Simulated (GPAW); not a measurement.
## How ZnS (Wurtzite-2H) absorbs and reflects light

Wanted: where ZnS (Wurtzite-2H) starts to absorb, how strongly, and its refractive index. The cell comes from an older database entry, whose edges can differ from later determinations, mostly by under a per cent.

Program: GPAW 26.7.0. Level of theory: DFT, PBE, plane-wave PAW (GPAW data sets), scalar-relativistic, RPA, optical limit. Results are calculated unless marked as measured.

The database entry behind the starting cell differs from later determinations by our own check (about 0.4 % short), so it need not match the best structure at ambient conditions.

## 1. The starting structure

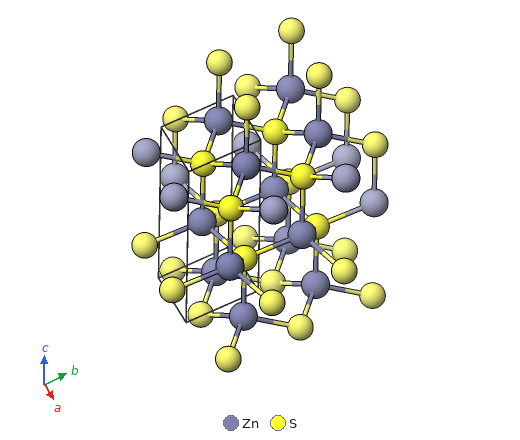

The cell as given, slightly off an axis (zinc blue, sulfur yellow). 2×2×1 cells are drawn. Some periodic images of atoms are drawn too.

## 2. Ground state

First the ground state: is it a metal or has it a gap?

This step: DFT, PBE, plane-wave PAW (GPAW data sets), scalar-relativistic, ground state (GPAW 26.7.0).

Input file gs.py:

```python
from ase import Atoms
from ase.dft.bandgap import bandgap
from gpaw import GPAW, PW, FermiDirac

atoms = Atoms(['Zn', 'Zn', 'S', 'S'],
              cell=[[3.811000000000, 0.000000000000, 0.000000000000],
                    [-1.905500000000, 3.300422813800, 0.000000000000],
                    [0.000000000000, 0.000000000000, 6.234000000000]],
              scaled_positions=[[0.666666666700, 0.333333333300, 0.500000000000],
                                [0.333333333300, 0.666666666700, 0.000000000000],
                                [0.666666666700, 0.333333333300, 0.885000000000],
                                [0.333333333300, 0.666666666700, 0.385000000000]],
              pbc=[True, True, True])
atoms.calc = GPAW(mode=PW(500), xc='PBE', kpts={'size': (9, 9, 5), 'gamma': True},
                  occupations=FermiDirac(0.05), maxiter=150, txt='gs.txt')
print('energy (eV)', atoms.get_potential_energy())
print('Fermi level (eV)', atoms.calc.get_fermi_level())
print('valence electrons', atoms.calc.get_number_of_electrons())
print('gap (eV)', bandgap(atoms.calc, output=None)[0])
print('direct gap (eV)', bandgap(atoms.calc, direct=True, output=None)[0])
atoms.calc.write('gs.gpw')
```

On the command line:

```sh
OMP_NUM_THREADS=1 python gs.py
```

Numbers of over 12 decimals in the logs are rounded to 6 here.

What it wrote:

```text
__  _  _
 | _ |_)|_||  |
 |__||  | ||/\| - 26.7.0

Versions:
  Python: 3.12.14
  ASE:    3.29.0
  Numpy:  2.5.5
  Scipy:  1.18.1
  Libxc:  7.0.0

Input parameters:
  mode=PW(ecut=500.0),
  kpts=MonkhorstPack(size=(9, 9, 5), gamma=True),
  maxiter=150,
  occupations=Occupations(name='fermi-dirac', width=0.05, fixmagmom=False),
  xc=XC(name='PBE')

Diagonalizing LCAO Hamiltonian
Converting LCAO to pw mode

            S

            Zn
        S

        Zn

Atoms  # Å, Bohr magnetons
|   | symbol |         x |        y |        z |    initial magnetic moments |
| 0 |     Zn |  1.905500 | 1.100141 | 3.117000 | ( 0.0000,  0.0000,  0.0000) |
| 1 |     Zn | -0.000000 | 2.200282 | 0.000000 | ( 0.0000,  0.0000,  0.0000) |
| 2 |      S |  1.905500 | 1.100141 | 5.517090 | ( 0.0000,  0.0000,  0.0000) |
| 3 |      S | -0.000000 | 2.200282 | 2.400090 | ( 0.0000,  0.0000,  0.0000) |

Unit cell  # Å
| periodic |         x |        y |        z |  lengths |     angles |
|      yes |  3.811000 | 0.000000 | 0.000000 | 3.811000 |  90.000000 |
|      yes | -1.905500 | 3.300423 | 0.000000 | 3.811000 |  90.000000 |
|      yes |  0.000000 | 0.000000 | 6.234000 | 6.234000 | 120.000000 |

Number of symmetries: 6
Symmetry operations  # r_c * U_cc + t_c -> r_c
|   | kind |            matrix            |
| 0 |  σ   |  1, 1, 0,  0,-1, 0,  0, 0, 1 |
| 1 |  E   |  1, 0, 0,  0, 1, 0,  0, 0, 1 |
| 2 |  C3  |  0, 1, 0, -1,-1, 0,  0, 0, 1 |
| 3 |  σ   |  0,-1, 0, -1, 0, 0,  0, 0, 1 |
| 4 |  σ   | -1, 0, 0,  1, 1, 0,  0, 0, 1 |
| 5 |  C3  | -1,-1, 0,  1, 0, 0,  0, 0, 1 |

BZ-sampling:
  Number of BZ points: 405
  Number of IBZ points: 50

  Monkhorst-Pack size: [9, 9, 5]
  Monkhorst-Pack shift: [0, 0, 0]

K-points  # in reciprocal-cell coordinates
|     |                                coordinates |     weight |
|   0 | (  0.00000000,   0.00000000,   0.00000000) | 0.00246914 |
|   1 | (  0.00000000,   0.00000000,   0.20000000) | 0.00493827 |
|   2 | (  0.00000000,   0.00000000,   0.40000000) | 0.00493827 |
|   3 | (  0.11111111,   0.00000000,  -0.40000000) | 0.01481481 |
|   4 | (  0.11111111,   0.00000000,  -0.20000000) | 0.01481481 |
|   5 | (  0.11111111,   0.00000000,   0.00000000) | 0.01481481 |
|   6 | (  0.11111111,   0.00000000,   0.20000000) | 0.01481481 |
|   7 | (  0.11111111,   0.00000000,   0.40000000) | 0.01481481 |
|   8 | (  0.22222222,  -0.11111111,   0.00000000) | 0.01481481 |
|   9 | (  0.22222222,  -0.11111111,   0.20000000) | 0.02962963 |
| ... |                                            |            |
|  49 | (  0.44444444,   0.44444444,   0.40000000) | 0.02962963 |

Plane wave coefficients: 2007
Cutoff: 500.0 eV

Spin-components: 1 (collinear spins)
Bands:           26
Projectors:      22
Spin-degeneracy: 2
Datatype:        complex128

Parallelization:
  kpt:    1
  domain: 1
  band:   1

Density:
  Valence electrons: 36.0
  Components: 1
  Grid points: [20 20 35]
  Charge: 0.0  # |e|

Potential:
  Grid points: [20 20 35]

species:
  Zn:
    name:    Zinc
    id:
    Z:       30.0
    valence: 12
    core:    18
    charge:  0.0  # [|e|]
    compensation charges:
      type: gauss
      rc: 0.37  # [Å]
      lmax: 2
    cutoffs:
      filter: 2.14  # [Å]
      core: 2.28  # [Å]
    projectors
    | kind |    occ | energy [eV] | rcut [Å] |
    |   4s |  2.000 |      -5.977 |    1.286 |
    |   4p |  0.000 |      -1.117 |    1.270 |
    |   3d | 10.000 |     -10.142 |    1.180 |
    |    s |        |      21.234 |    1.286 |
    |    p |        |      26.095 |    1.270 |
    |    d |        |      17.070 |    1.180 |

    Using partial waves for Zn as LCAO basis

  S:
    name:    Sulfur
    id:
    Z:       16.0
    valence: 6
    core:    10
    charge:  0.0  # [|e|]
    compensation charges:
      type: gauss
      rc: 0.24  # [Å]
      lmax: 2
    cutoffs:
      filter: 1.77  # [Å]
      core: 1.66  # [Å]
    projectors
    | kind |    occ | energy [eV] | rcut [Å] |
    |   3s |  2.000 |     -17.254 |    0.974 |
    |   3p |  4.000 |      -7.008 |    0.979 |
    |    s |        |       9.957 |    0.974 |
    |    p |        |      20.203 |    0.979 |
    |    d |        |       0.000 |    0.900 |

    Using partial waves for S as LCAO basis

Reference energy: -119437.893101  # eV

eigensolver:
  PPCG
  Converge bands: occupied
  niter=2

density mixing:
  MSR1-Mixer
  Pratt-step length: 0.05
  Maximum mixing coefficient: 0.75
  Old densities: 10
  SVD Regularization: 0.005
  Good broyden scale: 1.0
  Trust region scale: 1.0
  Backstep threshold: 4.0
  History deletion threshold: 6.0
  Fourier metric: weight=20.0, sigma=0.015

occupation numbers:
  Fermi-Dirac:
    width: 0.0500  # eV

poisson solver:
  ecut: 4000.0  # eV

xc functional:
  name: PBE with 2 nearest neighbor stencil

convergence criteria:
- Maximum [total energy] change in last 3 cyles: 0.0005 eV / valence electron
- Maximum integral of absolute [dens]ity change: 0.0001 electrons / valence electron
- Maximum integral of absolute [eigenst]ate change: 4e-08 eV^2 / valence electron
maximum number of iterations: 150

SCF iterations
|iter     |      energy | eigst |  dens |
|iter:   1||  -14.501717 | +0.38 |       |
|iter:   2||  -14.359397 | -0.78 | -1.18 |
|iter:   3||  -13.787599 | -1.20 | -1.23 |
|iter:   4||  -13.788781 | -2.27 | -1.80 |
|iter:   5||  -13.792004c| -3.33 | -2.23 |
|iter:   6||  -13.791800c| -3.80 | -2.82 |
|iter:   7||  -13.791858c| -4.44 | -3.47 |
|iter:   8||  -13.791874c| -5.21 | -3.81 |
|iter:   9||  -13.791874c| -7.33 | -4.85c|
|iter:  10||  -13.791874c| -8.57c| -5.28c|

Converged in 10 steps
SCF loop duration: 40.785 s (4.078 s/step)
Energy contributions relative to reference atoms: (reference = -119437.893101)

Energy contributions:
  Kinetic:          23.235455
  Coulomb:         -19.537752
  Zero:              0.054991
  External:          0.000000
  Xc:              -17.544568
  Entropy:          -0.000000
  Spinorbit:         0.000000
  ----------------------------
  Free energy:     -13.791874
  Extrapolated:    -13.791874

dipole moment: (-0.000003, 0.000002, -7.469780)  # |e|*Ang

Fermi level: 4.766
Eigenvalues  # (at kpt = [0.000, 0.000, 0.000])
| band index |      eig [eV] | occ [0-2] |
|          0 |        -9.373 |     2.000 |
|        ... |               |           |
|         10 |        -1.970 |     2.000 |
|         11 |        -1.812 |     2.000 |
|         12 |        -1.339 |     2.000 |
|         13 |         2.962 |     2.000 |
|         14 |         2.962 |     2.000 |
|         15 |         3.808 |     2.000 |
|         16 |         3.808 |     2.000 |
|         17 |         3.818 |     2.000 |
|         18 |         6.062 |     0.000 |
|         19 |         6.811 |     0.000 |
|         20 |        10.096 |     0.000 |
|         21 |        10.096 |     0.000 |
|         22 |        10.400 |     0.000 |
|         23 |        11.402 |     0.000 |
|         24 |        11.402 |     0.000 |
|         25 |        13.116 |     0.000 |

Gap: 2.244 eV
Transition (v -> c):
  (s=0, k=0, n=17, [0.00, 0.00, 0.00]) -> (s=0, k=0, n=18, [0.00, 0.00, 0.00])
No difference between direct/indirect transitions

--- standard output ---
energy (eV) -13.791874
Fermi level (eV) 4.765821
valence electrons 36.0
gap (eV) 2.243796
direct gap (eV) 2.243796
```

Run time: 43 s. Hardware: 1 thread of Arm Neoverse V1, shared host; peak memory 0.2 GiB.

Read-outs, printed or worked out from the files:

| Property | Result |
| --- | --- |
| energy | -13.79 eV |
| Fermi energy | 4.766 eV |
| gap on the k-mesh | 2.244 eV |
| direct gap on the mesh | 2.244 eV |
| electrons | 36 |

There is a gap, 2.24 eV on this mesh (points off the mesh can give less), so no carriers' term is needed.

## 3. Bands for the response

The response needs many more empty bands than the density does.

This step: DFT, PBE, plane-wave PAW (GPAW data sets), scalar-relativistic, bands at fixed density (GPAW 26.7.0).

Input file nscf.py:

```python
from ase.dft.bandgap import bandgap
from gpaw import GPAW, FermiDirac

calc = GPAW('gs.gpw').fixed_density(kpts={'size': (12, 12, 6), 'gamma': True}, nbands=89, convergence={'bands': 83},
                                    occupations=FermiDirac(0.001), txt='nscf.txt')
print('gap (eV)', bandgap(calc, output=None)[0])
print('direct gap (eV)', bandgap(calc, direct=True, output=None)[0])
print('top band over the Fermi level (eV)', min(calc.get_eigenvalues(kpt=k)[82] for k in range(len(calc.get_ibz_k_points()))) - calc.get_fermi_level())
calc.write('full.gpw', mode='all')
```

On the command line:

```sh
OMP_NUM_THREADS=1 python nscf.py
```

What it wrote:

```text
Diagonalizing LCAO Hamiltonian
Converting LCAO to pw mode
convergence criteria:
- Maximum integral of absolute [eigenst]ate change: 4e-08 eV^2 / valence electron
maximum number of iterations: 150

SCF iterations
|iter     |      energy | eigst |  dens |
|iter:   1||             | +4.21 |       |
|iter:   2||             | +3.17 |       |
|iter:   3||             | +2.40 |       |
|iter:   4||             | +1.75 |       |
|iter:   5||             | +1.25 |       |
|iter:   6||             | +0.61 |       |
|iter:   7||             | +0.09 |       |
|iter:   8||             | -0.56 |       |
|iter:   9||             | -1.11 |       |
|iter:  10||             | -1.75 |       |
|iter:  11||             | -2.30 |       |
|iter:  12||             | -2.90 |       |
|iter:  13||             | -3.42 |       |
|iter:  14||             | -3.98 |       |
|iter:  15||             | -4.49 |       |
|iter:  16||             | -5.01 |       |
|iter:  17||             | -5.50 |       |
|iter:  18||             | -6.00 |       |
|iter:  19||             | -6.40 |       |
|iter:  20||             | -6.81 |       |
|iter:  21||             | -7.03 |       |
|iter:  22||             | -7.37 |       |
|iter:  23||             | -7.73c|       |
SCF steps: 23
  __  _  _
 | _ |_)|_||  |
 |__||  | ||/\| - 26.7.0

Versions:
  Python: 3.12.14
  ASE:    3.29.0
  Numpy:  2.5.5
  Scipy:  1.18.1
  Libxc:  7.0.0

Input parameters:
  mode=PW(ecut=500.0),
  convergence={'bands': 83},
  gpts=array([20, 20, 35]),
  kpts=MonkhorstPack(size=(12, 12, 6), gamma=True),
  maxiter=150,
  nbands=89,
  occupations=Occupations(name='fermi-dirac', width=0.001, fixmagmom=False),
  parallel={},
  xc=XC(name='PBE')

--- standard output ---
gap (eV) 2.243796
direct gap (eV) 2.243796
top band over the Fermi level (eV) 43.291391
```

It took 10 min on 1 thread; peak memory 0.49 GiB.

## 4. Dielectric function, RPA

Local fields let the induced charge screen the field inside the cell, which as a rule lowers ε, most along directions where the density is uneven.

This step: DFT, PBE, plane-wave PAW (GPAW data sets), scalar-relativistic, RPA, optical limit (GPAW 26.7.0).

Input file df.py:

```python
from gpaw.response.df import DielectricFunction

df = DielectricFunction('full.gpw', frequencies={'type': 'nonlinear', 'domega0': 0.03, 'omega2': 8},
                        ecut=60,
                        eta=0.2,
                        nbands=83,
                        txt='df.txt')
for direction in ['x', 'z']:
    df.get_dielectric_function(xc='RPA', direction=direction, filename=f'df_{direction}.csv')
```

On the command line:

```sh
OMP_NUM_THREADS=1 python df.py
```

What it wrote:

```text
Using integrator: PointIntegrator
NonLinearFrequencyDescriptor(from 0.000 to 59.990 eV, 488 points)
Nonperiodic BCs:  [False False False]
Using integrator: PointIntegrator
NonLinearFrequencyDescriptor(from 0.000 to 59.990 eV, 488 points)
Nonperiodic BCs:  [False False False]

Calculating chi0 body with:
    Ground state adapter containing:
    Number of spins: 1
    Number of kpoints: 864
    Number of irreducible kpoints: 100
    Number of completely occupied states: 18
    Number of partially occupied states: 18

    Linear response parametrization:
    q_c: [0.0, 0.0, 0.0]
    Number of frequency points: 488
    Planewave cutoff: 60.0
    Number of bands: 83
    Number of planewaves: 97
    Broadening (eta): 0.2

Integrating chi0 body.

Symmetries of q_c:
    Direct symmetries (Uq -> q): 6
    Indirect symmetries (TUq -> q): 6
In total 12 allowed symmetries.

100 groups of equivalent kpoints. 88.425926% reduction.

Integral kind: spectral function

Calculating chi0 optical extensions with:
    Ground state adapter containing:
    Number of spins: 1
    Number of kpoints: 864
    Number of irreducible kpoints: 100
    Number of completely occupied states: 18
    Number of partially occupied states: 18

    Linear response parametrization:
    Number of frequency points: 488
    Planewave cutoff: 60.0
    Number of bands: 83
    Number of planewaves: 97
    Broadening (eta): 0.2
Integrating chi0 head and wings.

Symmetries of q_c:
    Direct symmetries (Uq -> q): 6
    Indirect symmetries (TUq -> q): 6
In total 12 allowed symmetries.

100 groups of equivalent kpoints. 88.425926% reduction.

Integral kind: spectral function wings
```

The job ended after 64 s (1 thread; peak memory 0.47 GiB).

This step gave:

* electronic dielectric constant ε∞, mean over x, y and z (by symmetry where fewer were run): 5.526
* main peak of Im epsilon, first axis: 5.813 eV
* centre of weight of the strongest loss peak in the window: 18.15 eV

Some rows of df_x.csv (energy; Re and Im without local fields; Re and Im with them):

```text
0.000000, 6.189283, 0.000000, 5.499265, -0.000000
0.619237, 6.253328, 0.042640, 5.555718, 0.037661
1.279498, 6.483523, 0.103438, 5.759936, 0.092421
1.984998, 7.033232, 0.280357, 6.257131, 0.262174
2.740552, 7.766964, 1.054179, 6.882349, 1.024869
3.551683, 8.716296, 1.775192, 7.576102, 1.667662
4.424758, 9.616860, 5.120964, 8.192618, 4.592215
5.367152, 6.449191, 9.635322, 5.173667, 8.256640
6.387465, 3.221130, 9.583829, 2.328195, 7.125477
7.495775, -1.407849, 7.729527, -0.181650, 5.890322
8.703980, -2.526280, 4.875373, -0.939888, 4.345234
10.026223, -1.935676, 3.217593, -0.778308, 3.091396
11.479449, -1.591980, 1.720983, -1.003603, 2.053574
13.084136, -0.900887, 1.102748, -0.597892, 1.257522
14.865263, -0.487726, 0.661538, -0.302553, 0.780521
16.853625, -0.078155, 0.452465, 0.082527, 0.483591
19.087623, 0.133739, 0.352702, 0.274190, 0.455635
21.615770, 0.313314, 0.214240, 0.385926, 0.301468
24.500258, 0.462036, 0.130385, 0.501368, 0.224596
27.822136, 0.595704, 0.090849, 0.597071, 0.175701
31.689054, 0.687776, 0.071195, 0.655467, 0.119703
```

The Im ε has structure finer than the step of the table below, so its rows give means over 2.5 eV, whole bins alone (the curve runs from 0 to 36 eV). Peaks (eV: height): E ∥ x 5.82: 8.48; E ∥ z 5.27: 9.69, 6.93: 6.97.

Values under the direct gap are tails of Lorentzian lines. The Im ε by photon energy; means over each step:

| photon energy (eV) | E ∥ x | E ∥ z |
| --- | --- | --- |
| 2.5 | 0.799 | 0.879 |
| 5.0 | 5.95 | 6.36 |
| 7.5 | 5.82 | 5.44 |
| 10.0 | 3.00 | 2.86 |
| 12.5 | 1.48 | 1.41 |
| 15.0 | 0.723 | 0.817 |
| 17.5 | 0.480 | 0.481 |
| 20.0 | 0.398 | 0.396 |
| 22.5 | 0.289 | 0.288 |
| 25.0 | 0.215 | 0.226 |
| 27.5 | 0.181 | 0.196 |
| 30.0 | 0.146 | 0.147 |
| 32.5 | 0.106 | 0.109 |

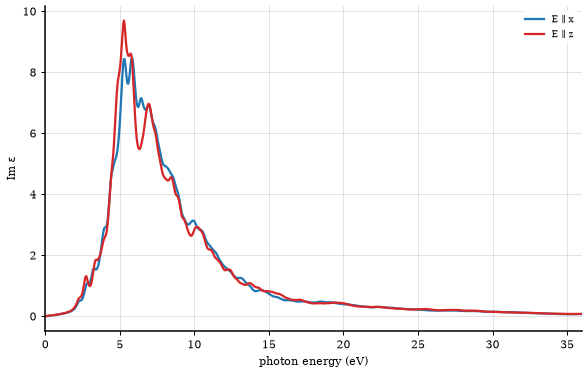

Im ε against photon energy.

(Continued in part 2 of 2.)

[Machine, clock and banner lines and Python warnings are left out of the logs.]

[Logs are printed without paths, hosts, clocks, repeated set-up lines and the standing remarks that a program may print on its own settings, such as how far it seeks lower states.]

[Hosts, paths, dates, database ids (printed as entryN), source tags and the programs' standing remarks are cut or masked in the printed files.]
